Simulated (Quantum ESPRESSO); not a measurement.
# SnAs (Fm-3m): functionals and potentials for phonons, part 2 of 3

How much do the vibrations of SnAs (Fm-3m) move from one level of theory to another?

Quantum ESPRESSO 7.5; DFT LDA, scalar-relativistic, plane waves, PseudoDojo norm-conserving pseudopotentials.

So far. Step 5 (Zone-centre response): The acoustic modes at Γ come out as far as 2.1 cm⁻¹ from zero, where they should vanish, a small numerical error.

The database entry behind the starting cell differs from later determinations by our own check (an axis about 0.7 % short against later determinations), so it need not match the best structure at ambient conditions.

### Step 6. Zone-centre analysis

A rigid shift of the crystal must cost nothing, but grids and finite bases break this; the acoustic sum rule is imposed before the matrix is diagonalised again.

The input, dynmat.in:

```
&INPUT
  fildyn = 'g.dyn'
  asr    = 'simple'
  fileig = 'dynmat.eig'
/
```

Started as:

```
dynmat.x -in dynmat.in > dynmat.out
```

Log:

```text
[banner, memory and clock lines left out]
Program DYNMAT v.7.5

     Reading Dynamical Matrix from file g.dyn
     ...Force constants read
     ...epsilon and Z* not read (not found on file)
     A direction for q was not specified:TO-LO splitting will be absent

     Polarizability (A^3 units)
     multiply by 1.000000 for Clausius-Mossotti correction
         0.000000    0.000000    0.000000
         0.000000    0.000000    0.000000
         0.000000    0.000000    0.000000

     IR activities are in (D/A)^2/amu units

# mode   [cm-1]    [THz]      IR
    1     -0.00   -0.0000    0.0000
    2     -0.00   -0.0000    0.0000
    3      0.00    0.0000    0.0000
    4     95.59    2.8656    0.0000
    5     95.59    2.8656    0.0000
    6     95.59    2.8656    0.0000
```

It took 0.45 s on 1 thread of Arm Neoverse V1, shared host.

This step gave:

```
highest optical zone-centre mode (no LO-TO term) : 95.59 cm⁻¹
lowest optical zone-centre mode                  : 95.59 cm⁻¹
```

Unit eigenvectors of the mass-weighted matrix after the sum rule; no LO-TO term. Modes at Γ, with each element's share of the kinetic energy:

| mode | frequency (cm⁻¹) | symmetry | Sn % | As % |
| --- | --- | --- | --- | --- |
| 1 | 0.0 | acoustic | 61 | 39 |
| 2 | 0.0 | acoustic | 61 | 39 |
| 3 | 0.0 | acoustic | 61 | 39 |
| 4 | 95.6 | T1u | 39 | 61 |
| 5 | 95.6 | T1u | 39 | 61 |
| 6 | 95.6 | T1u | 39 | 61 |

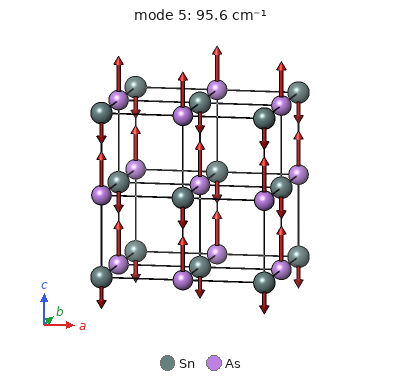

Displacement patterns of mode 5 at Γ; arrows are exaggerated. Some periodic images of atoms are drawn too.

The rule moves no optical mode by more than 0.1 cm⁻¹.

### Step 7. Relaxation, PBEsol, PseudoDojo NC

Each level has its own equilibrium cell, and frequencies belong to that cell.

The potential files change with the level, under the same file names as before.

This step: DFT PBEsol, scalar-relativistic, plane waves, PseudoDojo norm-conserving pseudopotentials (Quantum ESPRESSO 7.5).

The input, relax.in:

```
&CONTROL
  calculation   = 'vc-relax'
  prefix        = 'x'
  outdir        = './tmp'
  pseudo_dir    = './pseudo'
  tprnfor       = .true.
  tstress       = .true.
  forc_conv_thr = 2.0d-05
  etot_conv_thr = 1.0d-07
  nstep         = 40
/
&SYSTEM
  ibrav       = 0
  nat         = 2
  ntyp        = 2
  ecutwfc     = 101
  occupations = 'smearing'
  smearing    = 'mv'
  degauss     = 0.02
/
&ELECTRONS
  conv_thr         = 1.0d-11
  mixing_beta      = 0.7
  electron_maxstep = 100
/
&IONS
/
&CELL
  press_conv_thr = 0.2
/
ATOMIC_SPECIES
 Sn    118.7100  Sn.upf
 As     74.9216  As.upf
CELL_PARAMETERS angstrom
    -2.834167851    0.000000000    2.834167851
     0.000000000    2.834167851    2.834167851
    -2.834167851    2.834167851    0.000000000
ATOMIC_POSITIONS crystal
 Sn     0.000000000   0.000000000   0.000000000
 As     0.500000000   0.500000000   0.500000000
K_POINTS automatic
 12 12 12 0 0 0
```

Started as:

```
OMP_NUM_THREADS=1 mpirun -n 4 pw.x -nk 4 -in relax.in > relax.out
```

Log:

```text
[banners, grids, parts of the stress and lines that vanish by symmetry left out]
[banner, memory and clock lines left out]
Program PWSCF v.7.5

[...]
kinetic-energy cutoff     =     101.0000  Ry
     charge density cutoff     =     404.0000  Ry
     scf convergence threshold =      1.0E-11
[...]
energy convergence thresh.=      1.0E-07
     force convergence thresh. =      2.0E-05
     press convergence thresh. =      2.0E-01
     Exchange-correlation= PBESOL
                           (   1   4  10   8   0   0   0)
[...]
48 Sym. Ops., with inversion, found
[...]
number of k points=    72  Marzari-Vanderbilt smearing, width (Ry)=  0.0200
[...]
End of self-consistent calculation
[...]
the Fermi energy is    11.7526 ev
!    total energy              =    -369.13997295 Ry
[...]
Exchange-correlation= PBESOL
                           (   1   4  10   8   0   0   0)
[...]
48 Sym. Ops., with inversion, found
[...]
number of k points=    72  Marzari-Vanderbilt smearing, width (Ry)=  0.0200
[...]
c_bands:  1 eigenvalues not converged
     c_bands:  1 eigenvalues not converged
     c_bands:  1 eigenvalues not converged
     c_bands:  1 eigenvalues not converged
[...]
End of self-consistent calculation
[...]
the Fermi energy is    11.3272 ev
!    total energy              =    -369.14045208 Ry
[...]
convergence has been achieved in  10 iterations
[...]
atom    1 type  1   force =    -0.00000000   -0.00000000    0.00000000
     atom    2 type  2   force =     0.00000000    0.00000000   -0.00000000
     Total force =     0.000000     Total SCF correction =     0.000000
[...]
total   stress  (Ry/bohr**3)                   (kbar)     P=        0.00
[...]
XML data file, charge density, pseudopotentials, collected wavefunctions
```

It took 2.8 min on 4 MPI ranks; 11 min of CPU time.

Step by step:

```csv
step,energy less that of the first step (eV),largest force (eV/Å),pressure (GPa),volume (Å³)
1,0.0000,0.0000,1.90,45.53
2,-0.0042,0.0000,1.12,45.97
3,-0.0063,0.0000,0.30,46.46
4,-0.0065,0.0000,0.01,46.65
5,-0.0065,0.0000,0.00,46.65
6,-0.0065,0.0000,0.00,46.65
```

| conventional cell, symmetrised | before | after | change |
| --- | --- | --- | --- |
| a (Å) | 5.668 | 5.714 | +0.8 % |
| b (Å) | 5.668 | 5.714 | +0.8 % |
| c (Å) | 5.668 | 5.714 | +0.8 % |
| volume (Å³/atom) | 22.77 | 23.33 | +2.5 % |

The relaxed structure:

```xyz
2
Lattice="-2.8572 0.0000 2.8572 0.0000 2.8572 2.8572 -2.8572 2.8572 0.0000" Properties=species:S:1:pos:R:3 pbc="T T T"
Sn    0.0000    0.0000    0.0000
As   -2.8572    2.8572    2.8572
```

This step gave:

| Item | Value |
| --- | --- |
| volume per atom | 23.33 Å³ |
| pressure | 0 GPa |

The volume changes by +2.5 % from the cell with which this run began.

### Step 8. Ground state, PBEsol, PseudoDojo NC

The input, scf.in:

```
&CONTROL
  calculation = 'scf'
  prefix      = 'x'
  outdir      = './tmp'
  pseudo_dir  = './pseudo'
  tprnfor     = .true.
  tstress     = .true.
/
&SYSTEM
  ibrav       = 0
  nat         = 2
  ntyp        = 2
  ecutwfc     = 84.0
  occupations = 'smearing'
  smearing    = 'mv'
  degauss     = 0.02
/
&ELECTRONS
  conv_thr         = 1.0d-12
  mixing_beta      = 0.7
  electron_maxstep = 100
/
ATOMIC_SPECIES
 Sn    118.7100  Sn.upf
 As     74.9216  As.upf
CELL_PARAMETERS angstrom
    -2.857211538    0.000000000    2.857211538
     0.000000000    2.857211538    2.857211538
    -2.857211538    2.857211538    0.000000000
ATOMIC_POSITIONS crystal
 Sn     0.000000000   0.000000000   0.000000000
 As     0.500000000   0.500000000   0.500000000
K_POINTS automatic
 12 12 12 0 0 0
```

Started as:

```
OMP_NUM_THREADS=1 mpirun -n 4 pw.x -nk 4 -in scf.in > scf.out
```

Log:

```text
[banners, grids, parts of the stress and lines that vanish by symmetry left out]
[banner, memory and clock lines left out]
Program PWSCF v.7.5

[...]
kinetic-energy cutoff     =      84.0000  Ry
     charge density cutoff     =     336.0000  Ry
     scf convergence threshold =      1.0E-12
[...]
Exchange-correlation= PBESOL
                           (   1   4  10   8   0   0   0)
[...]
48 Sym. Ops., with inversion, found
[...]
number of k points=    72  Marzari-Vanderbilt smearing, width (Ry)=  0.0200
[...]
End of self-consistent calculation
[...]
the Fermi energy is    11.3272 ev
!    total energy              =    -369.14040682 Ry
[...]
convergence has been achieved in  10 iterations
[...]
atom    1 type  1   force =     0.00000000   -0.00000000    0.00000000
     atom    2 type  2   force =    -0.00000000   -0.00000000    0.00000000
     Total force =     0.000000     Total SCF correction =     0.000000
[...]
total   stress  (Ry/bohr**3)                   (kbar)     P=       -0.03
[...]
XML data file, charge density, pseudopotentials, collected wavefunctions
```

The job ended after 28 s (4 MPI ranks; 1.8 min of CPU time).

This step gave:

* pressure: -0.003000 GPa

### Step 9. Linear response at Γ, PBEsol, PseudoDojo NC

It starts from a fresh copy of the ground state of step 8.

The input, ph.in:

```
phonons
&INPUTPH
  prefix       = 'x'
  outdir       = './tmp'
  fildyn       = 'g.dyn'
  tr2_ph       = 1.0d-18
  alpha_mix(1) = 0.4
  nmix_ph      = 8
/
0.000000000000 0.000000000000 0.000000000000
```

Started as:

```
OMP_NUM_THREADS=1 mpirun -n 4 ph.x -nk 4 -in ph.in > ph.out
```

Log:

```text
[banners, grids, parts of the stress and lines that vanish by symmetry left out]
[banner, memory and clock lines left out]
Program PHONON v.7.5

[...]
Exchange-correlation= PBESOL
                           (   1   4  10   8   0   0   0)
[...]
kinetic-energy cut-off    =      84.0000  Ry
     charge density cut-off    =     336.0000  Ry
     convergence threshold     =      1.0E-18
[...]
Exchange-correlation= PBESOL
                           (   1   4  10   8   0   0   0)
[...]
q = (   0.0000000   0.0000000   0.0000000 )
     49 Sym.Ops. (with q -> -q+G )
     G cutoff =  496.2403  (  32743 G-vectors)     FFT grid: ( 45, 45, 45)
     number of k points=    72  Marzari-Vanderbilt smearing, width (Ry)=  0.0200
[...]
Mode symmetry, O_h (m-3m)  point group:
[...]
Representation #   1 modes #   1   2   3
[...]
End of self-consistent calculation
     Convergence has been achieved
     Representation #   2 modes #   4   5   6
[...]
End of self-consistent calculation
     Convergence has been achieved
[...]
q = (    0.000000000   0.000000000   0.000000000 )
[...]
freq (    1) =      -0.202343 [THz] =      -6.749448 [cm-1]
     freq (    2) =      -0.202343 [THz] =      -6.749448 [cm-1]
     freq (    3) =      -0.202343 [THz] =      -6.749448 [cm-1]
     freq (    4) =       2.828854 [THz] =      94.360403 [cm-1]
     freq (    5) =       2.828854 [THz] =      94.360403 [cm-1]
     freq (    6) =       2.828854 [THz] =      94.360403 [cm-1]
[...]
Mode symmetry, O_h (m-3m)  point group:
     freq (   1-   3) =         -6.7  [cm-1]   --> T_1u G_15  G_4- I
     freq (   4-   6) =         94.4  [cm-1]   --> T_1u G_15  G_4- I
```

Elapsed: 9.2 min, on 4 MPI ranks.

Read from the output:

| Quantity | Value |
| --- | --- |
| largest acoustic frequency at the zone centre before the sum rule | -6.75 cm⁻¹ |
| highest optical zone-centre mode (no LO-TO term) | 94.36 cm⁻¹ |
| lowest optical zone-centre mode | 94.36 cm⁻¹ |

The acoustic modes at Γ come out as far as 6.8 cm⁻¹ from zero, where they should vanish, a small numerical error.

### Step 10. Modes with the sum rule, PBEsol, PseudoDojo NC

dynmat.in is that of step 6.

Started as:

```
dynmat.x -in dynmat.in > dynmat.out
```

Log:

```text
[banner, memory and clock lines left out]
Program DYNMAT v.7.5

     Reading Dynamical Matrix from file g.dyn
     ...Force constants read
     ...epsilon and Z* not read (not found on file)
     A direction for q was not specified:TO-LO splitting will be absent

     Polarizability (A^3 units)
     multiply by 1.000000 for Clausius-Mossotti correction
         0.000000    0.000000    0.000000
         0.000000    0.000000    0.000000
         0.000000    0.000000    0.000000

     IR activities are in (D/A)^2/amu units

# mode   [cm-1]    [THz]      IR
    1     -0.00   -0.0000    0.0000
    2     -0.00   -0.0000    0.0000
    3      0.00    0.0000    0.0000
    4     94.52    2.8335    0.0000
    5     94.52    2.8335    0.0000
    6     94.52    2.8335    0.0000
```

Elapsed: 0.45 s, on 1 thread.

This step gave:

- highest optical zone-centre mode (no LO-TO term): 94.52 cm⁻¹
- lowest optical zone-centre mode: 94.52 cm⁻¹

Unit eigenvectors of the mass-weighted matrix after the sum rule; no LO-TO term. The modes at Γ (shares of kinetic energy by element, %):

```
mode  frequency (cm⁻¹)  symmetry  Sn %  As %
   1               0.0  acoustic    61    39
   2               0.0  acoustic    61    39
   3               0.0  acoustic    61    39
   4              94.5       T1u    39    61
   5              94.5       T1u    39    61
   6              94.5       T1u    39    61
```

With PBEsol and PseudoDojo NC the highest optical mode lies at 95 cm⁻¹, -1.1 % from the first level, in a cell 2.5 % larger.

### Step 11. A frozen mode, PBEsol, PseudoDojo NC

The atoms are moved along one mode, by 0.015 Å at most in any Cartesian component, and the restoring forces give its frequency without the response code: a check of the response kernel of this functional.

frozen.in, as its differences from scf.in of step 8:

```diff
@@ -6,3 +6,2 @@
   tprnfor     = .true.
-  tstress     = .true.
 /
@@ -18,3 +17,3 @@
 &ELECTRONS
-  conv_thr         = 1.0d-12
+  conv_thr         = 1.0d-11
   mixing_beta      = 0.7
@@ -30,4 +29,4 @@
 ATOMIC_POSITIONS crystal
- Sn     0.000000000   0.000000000   0.000000000
- As     0.500000000   0.500000000   0.500000000
+ Sn     0.001656561  -0.001656561   0.001656561
+ As     0.497375063   0.502624937   0.497375063
 K_POINTS automatic
```

Started as:

```
OMP_NUM_THREADS=1 mpirun -n 4 pw.x -nk 4 -in frozen.in > frozen.out
```

Log:

```text
[banner, memory and clock lines left out]
Program PWSCF v.7.5

     Message from routine setup:
     using ibrav=0 with symmetry is DISCOURAGED, use correct ibrav instead

     G-vector sticks info

     bravais-lattice index     =            0
     lattice parameter (alat)  =       7.6358  a.u.
     unit-cell volume          =     314.8138 (a.u.)^3
     number of atoms/cell      =            2
     number of atomic types    =            2
     number of electrons       =        29.00
     number of Kohn-Sham states=           19
     kinetic-energy cutoff     =      84.0000  Ry
     charge density cutoff     =     336.0000  Ry
     scf convergence threshold =      1.0E-11
     mixing beta               =       0.7000
     number of iterations used =            8  plain     mixing
     Exchange-correlation= PBESOL
                           (   1   4  10   8   0   0   0)

     celldm(1)=   7.635830  celldm(2)=   0.000000  celldm(3)=   0.000000
     celldm(4)=   0.000000  celldm(5)=   0.000000  celldm(6)=   0.000000

     crystal axes: (cart. coord. in units of alat)
               a(1) = (  -0.707107   0.000000   0.707107 )
               a(2) = (   0.000000   0.707107   0.707107 )
               a(3) = (  -0.707107   0.707107   0.000000 )

     reciprocal axes: (cart. coord. in units 2 pi/alat)
               b(1) = ( -0.707107 -0.707107  0.707107 )
               b(2) = (  0.707107  0.707107  0.707107 )
               b(3) = ( -0.707107  0.707107 -0.707107 )

     PseudoPot. # 1 for Sn read from file:
     ./pseudo/Sn.upf
     Pseudo is Norm-conserving + core correction, Zval = 14.0
     Using radial grid of 1628 points,  6 beta functions with:
                l(1) =   0
                l(2) =   0
                l(3) =   1
                l(4) =   1
                l(5) =   2
                l(6) =   2

     PseudoPot. # 2 for As read from file:
     ./pseudo/As.upf
     Pseudo is Norm-conserving + core correction, Zval = 15.0
     Using radial grid of 1342 points,  6 beta functions with:
                l(1) =   0
                l(2) =   0
                l(3) =   1
                l(4) =   1
                l(5) =   2
                l(6) =   2

     atomic species   valence    mass     pseudopotential
     Sn               14.00   118.71000     Sn( 1.00)
     As               15.00    74.92160     As( 1.00)

      8 Sym. Ops. (no inversion) found

   Cartesian axes

     site n.     atom                  positions (alat units)
         1        Sn     tau(   1) = (  -0.0023427   0.0000000   0.0000000  )
         2        As     tau(   2) = (  -0.7033946   0.7071068   0.7071068  )

     number of k points=   163  Marzari-Vanderbilt smearing, width (Ry)=  0.0200

     Number of k-points >= 100: set verbosity='high' to print them.

     Dense  grid:    32743 G-vectors     FFT dimensions: (  45,  45,  45)

     Initial potential from superposition of free atoms

     starting charge      28.9984, renormalised to      29.0000
     Starting wfcs are   18 randomized atomic wfcs +    1 random wfcs

     per-process dynamical memory:    75.0 Mb

     Self-consistent Calculation

     iteration #  1     ecut=    84.00 Ry     beta= 0.70
     Davidson diagonalization with overlap
     ethr =  1.00E-02,  avg # of iterations =  3.3

     Threshold (ethr) on eigenvalues was too large:
     Diagonalizing with lowered threshold

     Davidson diagonalization with overlap
     ethr =  9.16E-05,  avg # of iterations =  4.1

     total energy              =    -369.13233634 Ry
     estimated scf accuracy    <       0.02630277 Ry

     iteration #  2     ecut=    84.00 Ry     beta= 0.70
     Davidson diagonalization with overlap
     ethr =  9.07E-05,  avg # of iterations =  2.1

     total energy              =    -369.13856268 Ry
     estimated scf accuracy    <       0.00760849 Ry

     iteration #  3     ecut=    84.00 Ry     beta= 0.70
     Davidson diagonalization with overlap
     ethr =  2.62E-05,  avg # of iterations =  2.0

     total energy              =    -369.14034730 Ry
     estimated scf accuracy    <       0.00019342 Ry

     iteration #  4     ecut=    84.00 Ry     beta= 0.70
     Davidson diagonalization with overlap
     ethr =  6.67E-07,  avg # of iterations =  2.4

     total energy              =    -369.14037207 Ry
     estimated scf accuracy    <       0.00000589 Ry

     iteration #  5     ecut=    84.00 Ry     beta= 0.70
     Davidson diagonalization with overlap
     ethr =  2.03E-08,  avg # of iterations =  2.2

     total energy              =    -369.14037340 Ry
     estimated scf accuracy    <       0.00000032 Ry

     iteration #  6     ecut=    84.00 Ry     beta= 0.70
     Davidson diagonalization with overlap
     ethr =  1.09E-09,  avg # of iterations =  2.4

     total energy              =    -369.14037345 Ry
     estimated scf accuracy    <       0.00000003 Ry

     iteration #  7     ecut=    84.00 Ry     beta= 0.70
     Davidson diagonalization with overlap
     ethr =  9.53E-11,  avg # of iterations =  2.1

     total energy              =    -369.14037346 Ry
     estimated scf accuracy    <          5.2E-10 Ry

     iteration #  8     ecut=    84.00 Ry     beta= 0.70
     Davidson diagonalization with overlap
     ethr =  1.80E-12,  avg # of iterations =  3.2

     total energy              =    -369.14037346 Ry
     estimated scf accuracy    <          3.4E-10 Ry

     iteration #  9     ecut=    84.00 Ry     beta= 0.70
     Davidson diagonalization with overlap
     ethr =  1.18E-12,  avg # of iterations =  2.0

     total energy              =    -369.14037346 Ry
     estimated scf accuracy    <          1.4E-11 Ry

     iteration # 10     ecut=    84.00 Ry     beta= 0.70
     Davidson diagonalization with overlap
     ethr =  1.00E-13,  avg # of iterations =  1.5

     End of self-consistent calculation

     Number of k-points >= 100: set verbosity='high' to print the bands.

     the Fermi energy is    11.3272 ev

!    total energy              =    -369.14037346 Ry
     estimated scf accuracy    <          9.6E-13 Ry
     smearing contrib. (-TS)   =       0.00040743 Ry
     internal energy E=F+TS    =    -369.14078089 Ry

     The total energy is F=E-TS. E is the sum of the following terms:
     one-electron contribution =    -150.33807505 Ry
     hartree contribution      =      93.01476971 Ry
     xc contribution           =     -90.69350418 Ry
     ewald contribution        =    -221.12397137 Ry

     convergence has been achieved in  10 iterations

     Forces acting on atoms (cartesian axes, Ry/au):

     atom    1 type  1   force =     0.00145211   -0.00000000    0.00000000
     atom    2 type  2   force =    -0.00145211    0.00000000   -0.00000000

     Total force =     0.002054     Total SCF correction =     0.000001

     XML data file, charge density, pseudopotentials, collected wavefunctions
```

Wall time 60 s (4 MPI ranks).

This step gave:

| Property | Result |
| --- | --- |
| frequency from the forces | 95 cm⁻¹ |
| frequency from linear response | 94.5 cm⁻¹ |

The forces give 95.0 cm⁻¹ against 94.5 cm⁻¹ from linear response after the sum rule.

[end of part 2 of 3]

[Host names and launcher messages were left out of these logs when they were recorded.]

[Logs are printed without paths, hosts, clocks, repeated set-up lines and the standing remarks that a program may print on its own settings, such as how far it seeks lower states.]

[Hosts, paths, dates, database ids (printed as entryN), source tags and the programs' standing remarks are cut or masked in the printed files.]
